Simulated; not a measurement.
## Run report: Sb2Au, single-point calculation (part 1 of 2)

- system: Sb2Au (3 atoms in the cell)
- method: DFT, r2SCAN, plane waves, PAW, spin-orbit coupling

The structure derives from an entry of the Crystallography Open Database.

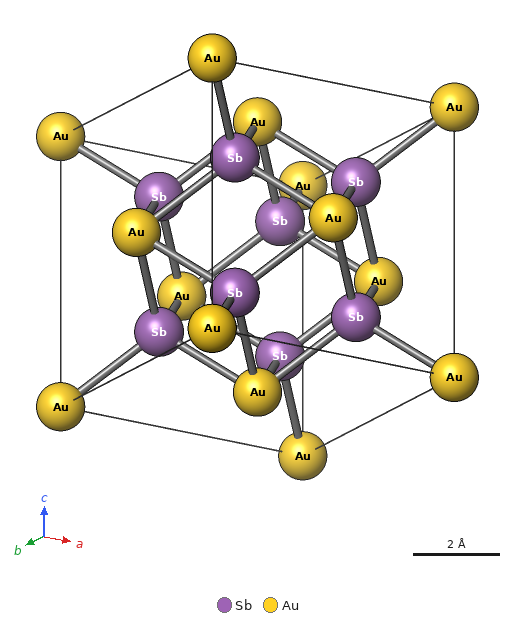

The structure as given in the input (ball-and-stick view of the cell 4 times as large as that of the calculation, set on its symmetry axes, seen at an oblique angle). An atom can appear more than once, as a periodic image.

Key numbers:

```json
{"quantity": "outcome", "value": "converged"}
{"quantity": "space group (tolerance 0.01 Å)", "value": "Fm-3m (225)"}
{"quantity": "electrons treated", "value": "49"}
{"quantity": "free energy", "value": "−26114.4723 eV"}
{"quantity": "Fermi energy", "value": "13.691 eV"}
{"quantity": "net moment of the cell", "value": "0.00 μB"}
{"quantity": "integrated absolute moment", "value": "0.00 μB"}
{"quantity": "pressure", "value": "7.59 GPa"}
{"quantity": "largest force (length of the vector)", "value": "under 0.001 eV/Å"}
{"quantity": "hardware", "value": "4 threads of AMD EPYC (Zen 5), 32 GiB of memory available, shared host"}
{"quantity": "wall time", "value": "5.2 s (CPU time 19 s)"}
{"quantity": "peak memory", "value": "1.1 GiB"}
```

Remarks:

Settings chosen away from the usual ones: scf.occupations.width = null, scf.occupations.method = "tetrahedron_uncorrected". The cell is under a pressure of 7.6 GPa at this level, so it is not at its equilibrium volume.

Input file:
```yaml
crystal:
  lattice:
    - [0.0, 3.3280001941, 3.3280001941]
    - [3.3280001941, 0.0, 3.3280001941]
    - [3.3280001941, 3.3280001941, 0.0]
  atoms:
    - { symbol: Sb, position: [0.25, 0.25, 0.25] }
    - { symbol: Sb, position: [0.75, 0.75, 0.75] }
    - { symbol: Au, position: [0.0, 0.0, 0.0] }
basis:
  ecutwfc: 500
  ecutrho_ratio: 4
kpoints:
  mp_grid: { grid: [8, 8, 8] }
hamiltonian:
  xc: r2scan
scf:
  occupations: { method: tetrahedron_uncorrected }
output:
  forces: true
  stress: true
  write_density: true
  write_potential: true
  elf: true
  volumetric_format: npy
magnetization:
  noncollinear: true
  spin_orbit: true
```

Command:
```bash
dft run input.yaml --threads 4 --pin off --max-ram 9216MiB --backend cpu --events-out ev --progress --plain --runs-dir out
```

Output:
```
Engine: dft, x86_64-unknown-linux-gnu
Pseudopotentials: kind: paw_fr
Pseudopotential: Sb, paw_fr, valence charge 15, recommended cutoff 500 eV (meta_gga), Sb.paw#standard-fr
Pseudopotential: Au, paw_fr, valence charge 19, recommended cutoff 500 eV (meta_gga), Au.paw#standard-fr
Functional definition: r2SCAN
  parameter k0 = 0.174
  parameter k1 = 0.065
  parameter a1 = 4.9479
  exchange = r2scan_x(k0 = k0, k1 = k1, a1 = a1)
  correlation = r2scan_c
non-collinear run that drives no moment, with spin-orbit: no starting moment large enough to seed its density (crystal.atoms[].spin), no starting occupations that ask for one, no magnetisation constraint and no magnetic field, so the semilocal B_xc is pinned to zero
Crystal: 3 atoms, lattice volume = 73.719 Å³
Basis set: ecut = 500 eV, 1893 PW (Γ), exchange–correlation on 144×144×144 points (64 copies of the dense FFT grid, shifted against one another)
Bands: 60, of which v1, the nominal top of the filled ones, is band 49 counted from 1 (48 counted from 0)
Symmetry: 48 space group operations + 48 with time reversal
Magnetic group: BNS 225.117 (UNI 1619), of the structure as read, at distance tolerance 4.2e-5 Å
k-points: 29 of 512
Projection manifold: j_resolved (fully-relativistic pseudo-atomic orbitals)
Non-local potential: Sb, projectors of the file, l = 0: 2, l = 1: 4, l = 2: 4, l = 3: 4
Non-local potential: Au, projectors of the file, l = 0: 3, l = 1: 4, l = 2: 4, l = 3: 2
PAW form: soft (Blöchl's): semilocal exchange-correlation on the pseudo side does not see the compensation charge
PAW frozen core: Sb, regenerated for the run's functional (the file was generated under x = pbe(κ = 0.804, μ = 0.2195149727645171), c = pbe(β = 0.06672455060314922))
PAW frozen core: Au, regenerated for the run's functional (the file was generated under x = pbe(κ = 0.804, μ = 0.2195149727645171), c = pbe(β = 0.06672455060314922))
PAW one-centre angular grid: Sb, 590 points (default); XC on 224 Gauss nodes
PAW one-centre angular grid: Au, 590 points (default); XC on 160 Gauss nodes
Initial density: superposition of atomic densities (chi_scale 0.1, normalization cell, long waves kept (reshape's long-wave potential 0.00 eV rms))
Initial wavefunctions: pseudopotential atomic-orbital guess
Functional: x = r2scan, c = r2scan; τ floored in thin density (d = 2e-4 eV/Å³)
SCF iter   1: F=—  HF=-26117.229999 eV  |F-HF|=—  |Δ(HF+E_count)|=         —  Δρ=1.08e-1  dr2=1.49e1  dr2_τ=1.46e-1  dr2_m=0.00e0 (ungated)  ethr=3.10e-3  |M|=0.00e0 ∫|m|=0.00e0 μB  |m|>n=0.0e0 m-floor=0.0e0 τ_xc=0.0e0  β_m=0.30  ⟨swp⟩=8.3  Hψ=4238  notcnv=0
preconditioner: auto → Kerker (q_TF=auto, 2.549 Å⁻¹)  [metal: no gap  n_scr=14 (ndim 8)  ℏωp=19.8 eV  f_vac=0.027]
spin=Noncollinear: Kerker preconditioning applied to the charge; magnetization (m_x, m_y, m_z) channels mix plain (no charge-response kernel on spin).
SCF iter   2: F=—  HF=-26114.935337 eV  |F-HF|=—  |Δ(HF+E_count)|=    2.29e0  Δρ=4.75e-2  dr2=2.98e0  dr2_τ=4.01e-2  dr2_m=0.00e0 (ungated)  ethr=3.10e-3  |M|=0.00e0 ∫|m|=0.00e0 μB  |m|>n=0.0e0 m-floor=0.0e0 τ_xc=0.0e0  β_m=0.41  ⟨swp⟩=2.5  Hψ=1792  notcnv=0  defer=116
SCF iter   3: F=—  HF=-26114.461268 eV  |F-HF|=—  |Δ(HF+E_count)|=   4.74e-1  Δρ=1.34e-2  dr2=1.61e-1  dr2_τ=5.53e-4  dr2_m=0.00e0 (ungated)  ethr=3.10e-3  |M|=0.00e0 ∫|m|=0.00e0 μB  |m|>n=0.0e0 m-floor=0.0e0 τ_xc=0.0e0  β_m=0.70  ⟨swp⟩=2.2  Hψ=1277  notcnv=0  defer=116
SCF iter   4: F=—  HF=-26114.500741 eV  |F-HF|=—  |Δ(HF+E_count)|=   3.95e-2  Δρ=9.44e-3  dr2=1.17e-1  dr2_τ=1.75e-3  dr2_m=0.00e0 (ungated)  ethr=3.30e-4  |M|=0.00e0 ∫|m|=0.00e0 μB  |m|>n=0.0e0 m-floor=0.0e0 τ_xc=0.0e0  β_m=0.80  ⟨swp⟩=3.1  Hψ=1852  notcnv=0  defer=112
SCF iter   5: F=—  HF=-26114.476981 eV  |F-HF|=—  |Δ(HF+E_count)|=   2.38e-2  Δρ=3.83e-3  dr2=2.08e-2  dr2_τ=5.86e-5  dr2_m=0.00e0 (ungated)  ethr=2.39e-4  |M|=0.00e0 ∫|m|=0.00e0 μB  |m|>n=0.0e0 m-floor=0.0e0 τ_xc=0.0e0  β_m=0.90  ⟨swp⟩=2.0  Hψ=1048  notcnv=0  defer=114
SCF iter   6: F=—  HF=-26114.472476 eV  |F-HF|=—  |Δ(HF+E_count)|=   4.50e-3  Δρ=5.18e-4  dr2=6.21e-4  dr2_τ=2.30e-6  dr2_m=0.00e0 (ungated)  ethr=4.25e-5  |M|=0.00e0 ∫|m|=0.00e0 μB  |m|>n=0.0e0 m-floor=0.0e0 τ_xc=0.0e0  β_m=0.95  ⟨swp⟩=2.2  Hψ=1166  notcnv=0  defer=114
SCF iter   7: F=—  HF=-26114.472358 eV  |F-HF|=—  |Δ(HF+E_count)|=   1.18e-4  Δρ=1.17e-4  dr2=9.32e-6  dr2_τ=2.90e-7  dr2_m=0.00e0 (ungated)  ethr=1.27e-6  |M|=0.00e0 ∫|m|=0.00e0 μB  |m|>n=0.0e0 m-floor=0.0e0 τ_xc=0.0e0  β_m=0.98  ⟨swp⟩=2.7  Hψ=1282  notcnv=0  defer=114
SCF iter   8: F=—  HF=-26114.472317 eV  |F-HF|=—  |Δ(HF+E_count)|=   4.19e-5  Δρ=3.85e-5  dr2=1.17e-6  dr2_τ=1.30e-8  dr2_m=0.00e0 (ungated)  ethr=1.90e-8  |M|=0.00e0 ∫|m|=0.00e0 μB  |m|>n=0.0e0 m-floor=0.0e0 τ_xc=0.0e0  β_m=0.99  ⟨swp⟩=2.3  Hψ=1247  notcnv=0  defer=114
SCF iter   9: F=-26114.472317 eV  HF=-26114.472317 eV  |F-HF|=1.43e-8  |Δ(HF+E_count)|=   6.62e-7  Δρ=9.87e-6  dr2=6.57e-8  dr2_τ=8.40e-10  dr2_m=0.00e0 (ungated)  ethr=2.04e-10  |M|=0.00e0 ∫|m|=0.00e0 μB  |m|>n=0.0e0 m-floor=0.0e0 τ_xc=0.0e0  ⟨swp⟩=11.4  Hψ=6309  notcnv=0
SCF 1 converged in 9 iterations: F = -26114.472317 eV  dr2 = 6.57e-8
  greatest PAW one-centre occupation: 1.003 electrons in one spin orbital (limit 2), on the Au atom at site 2 (counted from 0), in its partial waves of l = 0
```

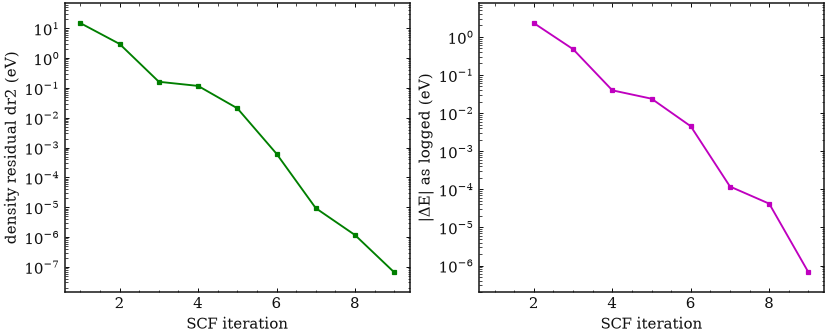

Convergence of the self-consistent field: density residual dr2 and size of the energy change against the SCF iteration. The residual falls at every step.

```
SCF converged after 9 iterations
Magnetization: |M| = 0.0000 μB,  M = (+0.0000, +0.0000, +0.0000) μB
Absolute magnetization: 0.0000 μB (∫|m|)
  site 0: m = (+0.0000, +0.0000, +0.0000) μB, |m| = 0.0000 μB  (R = 1.19 Å)
  site 1: m = (+0.0000, +0.0000, +0.0000) μB, |m| = 0.0000 μB  (R = 1.19 Å)
  site 2: m = (+0.0000, +0.0000, +0.0000) μB, |m| = 0.0000 μB  (R = 1.19 Å)
Free energy (F): -26114.472317 eV
Harris-Foulkes:  -26114.472317 eV  (|F-HF|=1.43e-8)
Internal energy: -26114.472228 eV  (E = F + TS)
E sigma→0 (E₀):  -26114.472317 eV
Entropy (-TS):   -0.000089 eV (-0.030 meV/atom)
Fermi energy:    13.691003 eV
--- Per-component energies (eV) ---
  E_band       = -650.199102
  E_kinetic    = 1020.196599
  E_local      = -5459.157747  (includes V_loc(G=0)·N_el)
  E_nonlocal   = 785.969821
  E_hartree    = 2430.659169
  E_xc         = -475.364439
  E_vxc        = -516.958144  (∫ρ·V_xc dr)
  E_paw        = -18876.145707  (= ΣΔE_a)
  E_vpaw       = -1377.254368  (= ΣTr[D̂ρ^β])
  E_aug_tail   = 0.000697  (compensation charges beyond the density's cutoff)
  E_vtau       = 35.704523  (kinetic-family band-sum trace: ∫τ·v_τ [+ j·A + Jᵃ·Aᵃ] dr)
  E_ewald      = -5541.472562
  E_core_change = 0.841941  (= ΣΔE_core)
  E_smearing   = -0.000089  (= −TS)
  E_closure    = 0.000000  (closes the sum)
  Σ components = -26114.472317   (vs F -26114.472317, Δ=0.00e0)
--- Forces (eV/Å), atoms counted from 1 ---
  atom   1  Sb     0.00000000    -0.00000000    -0.00000000
  atom   2  Sb     0.00000000     0.00000000    -0.00000000
  atom   3  Au     0.00000000    -0.00000000    -0.00000000
  max |Σ_I F_I| component: 1.20e-16 eV/Å
--- Stress (GPa, compression-positive) ---
        7.590659      -0.000000       0.000000
        0.000000       7.590659       0.000000
        0.000000      -0.000000       7.590659
  P = ⅓ Tr σ = 7.5907 GPa (75.907 kbar)
--- Band table (eV; the first three rows and the last of 29) ---
  k-point 0: bands = ["-95.2739", "-95.2739", "-58.2754", "-58.2754", "-41.9442", "-41.9442", "-41.9442", "-41.9442", "-17.5664", "-17.5664", "-17.5664", "-17.5664", "-17.5415", "-17.5415", "-17.5415", "-17.5415", "-16.3446", "-16.3446", "-16.3446", "-16.3446", "-16.3422", "-16.3422", "-16.2878", "-16.2878", "-16.2768", "-16.2768", "-16.2768", "-16.2768", "0.0328", "0.0328", "6.2046", "6.2046", "6.2046", "6.2046", "6.7504", "6.7504", "6.8249", "6.8249", "8.1198", "8.1198", "8.1198", "8.1198", "13.2737", "13.2737", "13.2885", "13.2885", "13.3697", "13.3697", "13.3697", "13.3697", "14.5777", "14.5777", "14.5777", "14.5777", "15.4969", "15.4969", "16.0444", "16.0444", "16.6030", "16.6030"]
  k-point 1: bands = ["-95.2739", "-95.2739", "-58.2754", "-58.2754", "-41.9442", "-41.9442", "-41.9442", "-41.9442", "-17.5652", "-17.5652", "-17.5650", "-17.5650", "-17.5425", "-17.5425", "-17.5423", "-17.5423", "-16.3423", "-16.3423", "-16.3422", "-16.3422", "-16.3402", "-16.3402", "-16.2895", "-16.2895", "-16.2799", "-16.2799", "-16.2796", "-16.2796", "0.1972", "0.1972", "5.4542", "5.4542", "6.2391", "6.2391", "6.6482", "6.6482", "7.5738", "7.5738", "8.1351", "8.1351", "8.2852", "8.2852", "11.7687", "11.7687", "12.6608", "12.6608", "12.9922", "12.9922", "13.8256", "13.8256", "14.1634", "14.1634", "14.4912", "14.4912", "16.0193", "16.0193", "16.5568", "16.5568", "17.0101", "17.0101"]
  k-point 2: bands = ["-95.2739", "-95.2739", "-58.2754", "-58.2754", "-41.9443", "-41.9443", "-41.9442", "-41.9442", "-17.5619", "-17.5619", "-17.5614", "-17.5614", "-17.5450", "-17.5450", "-17.5444", "-17.5444", "-16.3359", "-16.3359", "-16.3352", "-16.3352", "-16.3340", "-16.3340", "-16.2949", "-16.2949", "-16.2884", "-16.2884", "-16.2874", "-16.2874", "0.6757", "0.6757", "4.4577", "4.4577", "6.3165", "6.3165", "6.8309", "6.8309", "7.6601", "7.6601", "8.2016", "8.2016", "8.8106", "8.8106", "10.4546", "10.4546", "11.7631", "11.7631", "12.2849", "12.2849", "13.3537", "13.3537", "14.0562", "14.0562", "14.1869", "14.1869", "16.4937", "16.4937", "17.5652", "17.5652", "18.0897", "18.0897"]
```
